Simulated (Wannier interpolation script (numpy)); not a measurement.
# The intrinsic spin Hall effect of Pd

Palladium (Pd) in the cubic space group Fm3̄m, a = 3.893 Å. Bands with spin–orbit coupling from PBEsol in the unnamed code were turned into Wannier functions on 6 × 6 × 6 k-points and interpolated to 114 × 114 × 114 for the sum, with Fermi occupations at 300 K. The component σ^z_xy gives the flow along x of spin along z when the field points along y; the unit is (ħ/e) S/cm, and numbers given in ħ/2e are twice as large. In this cubic crystal one number holds for every such set of perpendicular axes, up to the sign.

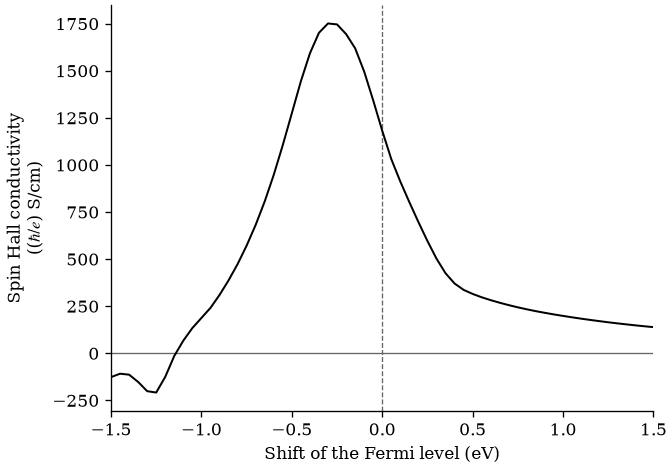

## Questions

1. How large is the spin Hall conductivity at the Fermi level?
2. Does the sign change within the plot, and where?
3. Would a small change of filling matter?

## Answers

1. 1180 (ħ/e) S/cm.
2. Yes, at about −1.15 eV.
3. Yes: within ±0.1 eV the value runs from 912 to 1500 (ħ/e) S/cm.

Other potentials or Wannier functions can move such values by a tenth or more. The horizontal axis shifts the Fermi level through fixed bands, a rough stand-in for doping or alloying. What impurities add to the effect isn't part of this sum.

Unless a measurement is named, the values are calculated.

The run (Wannier interpolation script, sums over meshes up to 114×114×114, PBEsol, spin-orbit, Pd, 1 atom, k-mesh 6×6×6, cutoff 890 eV) took 33 s on 2 threads of Arm Neoverse V2, shared host. The earlier runs whose files it reads are not counted.
